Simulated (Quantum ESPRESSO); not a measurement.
# BaRh₂As₂: crystal structure

BaRh₂As₂, tetragonal, space group I4/mmm (No. 139), a = 3.991 Å and c = 12.733 Å. This is the relaxed structure, by LDA in Quantum ESPRESSO.

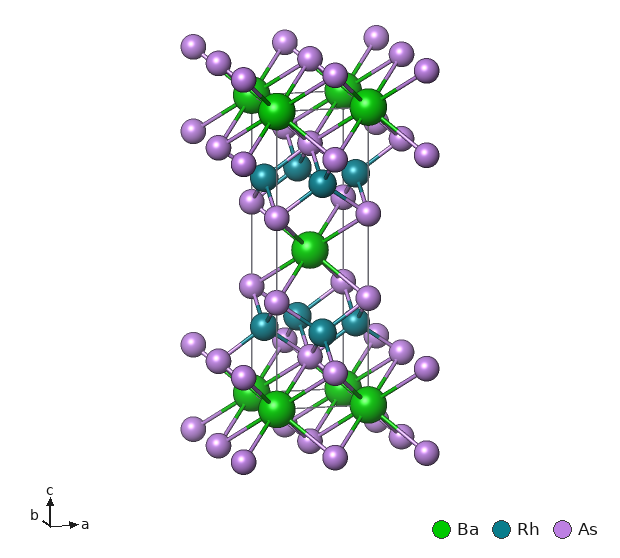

Thin lines mark the conventional cell. Atoms beyond the cell are drawn where they complete the neighbours of those inside.

Around each Ba lie eight As, at the corners of a cube, 3.35 Å away. Each Rh has four As neighbours, 2.43 Å away, at the corners of a tetrahedron. The BaAs₈ cubes share faces and edges with one another. The RhAs₄ tetrahedra share edges and corners with one another. Each As is bound to four Ba and four Rh. The bonds link all atoms into one three-dimensional net.

With 2 formula units in a cell of 202.8 Å³ the density is 8.07 g/cm³.

Measured cost: 8.8 min on 4 MPI ranks of Arm Neoverse V1, shared host (Quantum ESPRESSO's pw.x, cell relaxation, LDA, BaAs2Rh2, 5 atoms, k-mesh 8×8×8, cutoff 612.3 eV).

[This study's Quantum ESPRESSO runs used version 7.5.]
